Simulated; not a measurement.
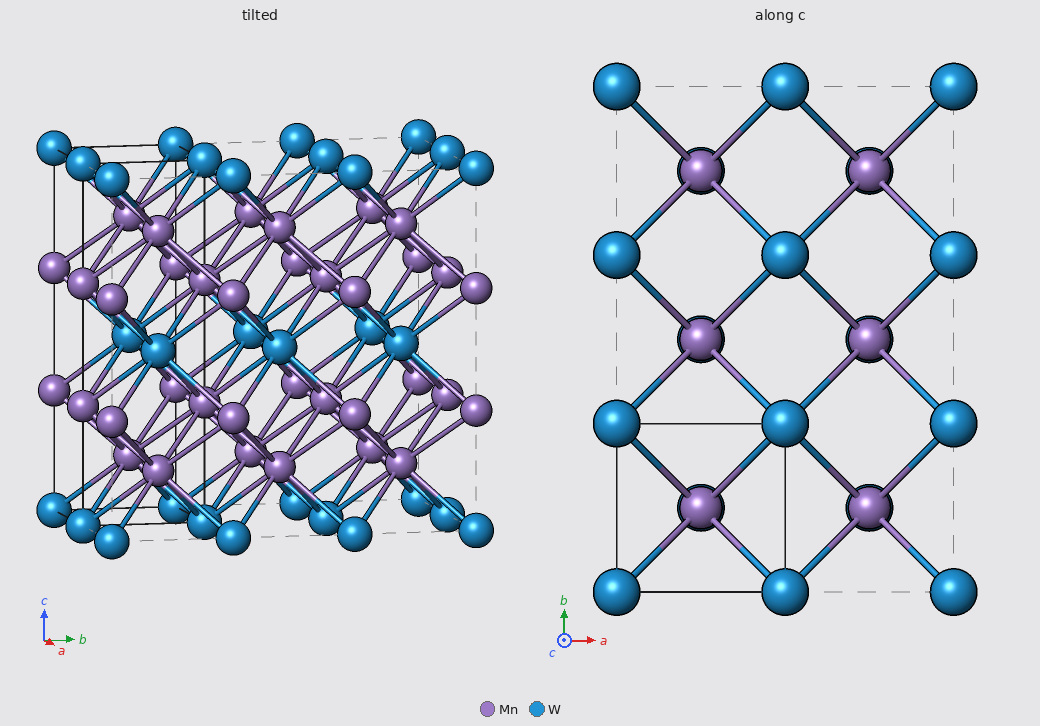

The image is a ball-and-stick drawing of a crystal, viewed slightly off an axis and along the c axis. Solid lines give the conventional unit cell, repeated here 2×3×1 times.

Caption:

- The stoichiometry is Mn$_{2}$W.
- Symmetry: I4/mmm (No. 139), body-centred tetragonal lattice.
- One cell contains 4 Mn, 2 W, 6 atoms in all.
- Counting atoms within bonding range gives coordination numbers of Mn 8 and W 8. Not all metal-metal contacts are counted.

Starting structure: a structure as deposited in the Crystallography Open Database, with elements exchanged, so it need not be a known form of the compound. The geometry comes from a coarse first relaxation with DFT PBEsol, scalar-relativistic, plane waves, PAW.

Timing: the PBEsol cell relaxation behind this (3 atoms in its input) took 2.3 min (wall time) on one thread of Arm Neoverse V1, with a peak memory of 0.46 GiB. The host was shared, so the time is rough. The program was a development build.
